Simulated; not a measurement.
Single-point calculation of C₃H₉FHfS₃

C₃H₉FHfS₃, multiplicity 5, SMILES C[S][Hf]([F])([S]C)[S]C, computed with UHF/def2-SVP.

Some settings of this run were made unusual or wrong on purpose. The geometry comes from this level: PBE0-D4/def2-TZVP. Figures and captions count atoms from 1; the log counts them from 0 in places.

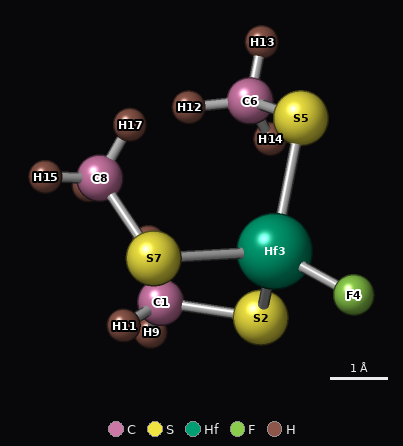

The structure (ball-and-stick view, seen at a tilt; atoms are numbered from 1 in the order of the input). Sticks mark near contacts.

The input
```yaml
crystal:
  periodic: [false, false, false]
  atoms:
    - {symbol: C, position_ang: [-1.933670, -1.261206, -0.059818]}
    - {symbol: S, position_ang: [-1.144982, -1.488714, -1.689100]}
    - {symbol: Hf, position_ang: [1.183022, -0.940982, -1.272668]}
    - {symbol: F, position_ang: [2.317621, -1.842057, -2.493377]}
    - {symbol: S, position_ang: [1.435914, 1.465206, -1.471227]}
    - {symbol: C, position_ang: [-0.177429, 2.112815, -0.917898]}
    - {symbol: S, position_ang: [1.704455, -1.565636, 1.014410]}
    - {symbol: C, position_ang: [1.178337, -0.113442, 1.985312]}
    - {symbol: H, position_ang: [-2.986989, -1.513572, -0.177230]}
    - {symbol: H, position_ang: [-1.864538, -0.225097, 0.273045]}
    - {symbol: H, position_ang: [-1.483470, -1.921210, 0.679855]}
    - {symbol: H, position_ang: [-0.359898, 1.876704, 0.130929]}
    - {symbol: H, position_ang: [-0.139394, 3.196469, -1.023640]}
    - {symbol: H, position_ang: [-0.982444, 1.717185, -1.535054]}
    - {symbol: H, position_ang: [1.426908, -0.318396, 3.026054]}
    - {symbol: H, position_ang: [0.101241, 0.040918, 1.913832]}
    - {symbol: H, position_ang: [1.706214, 0.780317, 1.656677]}
basis:
  gaussian: {orbitals: def2-SVP}
magnetization: {spin_polarized: true, initial_magnetization: 4}
hamiltonian: {xc: {name: HF}}
accuracy: high
scf: {lower_state_search: off}
output: {forces: true}
```

Launch command:
```bash
dft run in.yaml --threads 4 --pin off --events-out ev --progress --plain --max-ram 66560MiB --backend cpu
```

What the program printed
```
Functional definition: HF
  name "HF"
  cite "Fock, Z. Phys. 61, 126 (1930) doi:10.1007/BF01340294"
  parent pbe
  exchange = exact_x
  correlation = 0
these checks for a lower state are left out or cut short: stability, starts, cluster_reference, orbital_swaps, neighbouring_geometries, increment
4407 factors; integrals over basis functions are off by at most 3.0e-8 eV
mean field evaluation 1: about -39657.8181 eV, gradient 3.0e1 eV
mean field evaluation 2: about -39658.2290 eV, gradient 3.0e1 eV
mean field evaluation 4: about -39664.7515 eV, gradient 5.2e0 eV
mean field evaluation 8: about -39666.2201 eV, gradient 7.8e-1 eV
mean field evaluation 16: about -39666.3183 eV, gradient 1.1e-1 eV
mean field -39666.31854862 eV, -1457.7103198655 hartree, gradient 2.1e-8 eV, S^2 6.028182; 0 other end points of the search recorded, 0 dependent functions left out
the calculation of the forces begins
reference -39666.31854862 eV, -1457.7103198655 hartree; 50, 46 occupied and 137, 141 virtual orbitals, 4407 factors
Total energy: -39666.31854862 eV, -1457.7103198655 hartree
Atom 0 at    -1.933670    -1.261206    -0.059818 Å, force    -1.364542    -0.301160     0.009539 eV/Å
Atom 1 at    -1.144982    -1.488714    -1.689100 Å, force    -2.767411    -0.659926    -0.121646 eV/Å
Atom 2 at     1.183022    -0.940982    -1.272668 Å, force     1.659755    -0.949593     0.047977 eV/Å
Atom 3 at     2.317621    -1.842057    -2.493377 Å, force     1.694354    -1.291932    -1.810262 eV/Å
Atom 4 at     1.435914     1.465206    -1.471227 Å, force     0.054128     2.755697     0.039598 eV/Å
Atom 5 at    -0.177429     2.112815    -0.917898 Å, force    -0.014529     1.282250    -0.207587 eV/Å
Atom 6 at     1.704455    -1.565636     1.014410 Å, force     0.295057    -0.883181     1.693585 eV/Å
Atom 7 at     1.178337    -0.113442     1.985312 Å, force     0.139600    -0.180767     0.103418 eV/Å
Atom 8 at    -2.986989    -1.513572    -0.177230 Å, force    -0.048585     0.039156     0.237211 eV/Å
Atom 9 at    -1.864538    -0.225097     0.273045 Å, force     0.203298    -0.039556    -0.093629 eV/Å
Atom 10 at    -1.483470    -1.921210     0.679855 Å, force     0.249629     0.046458    -0.105257 eV/Å
Atom 11 at    -0.359898     1.876704     0.130929 Å, force     0.180664    -0.191432    -0.083346 eV/Å
Atom 12 at    -0.139394     3.196469    -1.023640 Å, force    -0.259351     0.028969     0.079881 eV/Å
Atom 13 at    -0.982444     1.717185    -1.535054 Å, force     0.075617    -0.139207    -0.075227 eV/Å
Atom 14 at     1.426908    -0.318396     3.026054 Å, force    -0.056130     0.225669    -0.005371 eV/Å
Atom 15 at     0.101241     0.040918     1.913832 Å, force    -0.012272     0.107614     0.120870 eV/Å
Atom 16 at     1.706214     0.780317     1.656677 Å, force    -0.029282     0.150942     0.170247 eV/Å
Dipole moment:    -1.402249     1.219819     0.167714 e Å
Checks for a lower state left out: stability, starts, cluster_reference, orbital_swaps, neighbouring_geometries, increment
```

What the run reported

```json
{"quantity": "outcome", "value": "converged"}
{"quantity": "total energy", "value": "−39666.3185 eV"}
{"quantity": "⟨S²⟩", "value": "6.028"}
{"quantity": "largest force (length of the vector)", "value": "2.848 eV/Å"}
{"quantity": "dipole moment", "value": "8.96 D"}
{"quantity": "hardware", "value": "4 CPU threads, shared host"}
{"quantity": "wall time", "value": "18 s (CPU time 67 s)"}
{"quantity": "peak memory", "value": "1.5 GiB"}
```

A setting was made wrong on purpose: spin. The program still converged, but the numbers can't be taken as results for the intended system.

Hardware used: 4 threads of AMD EPYC 7R13. The machine was shared with other jobs. The program was a development build.
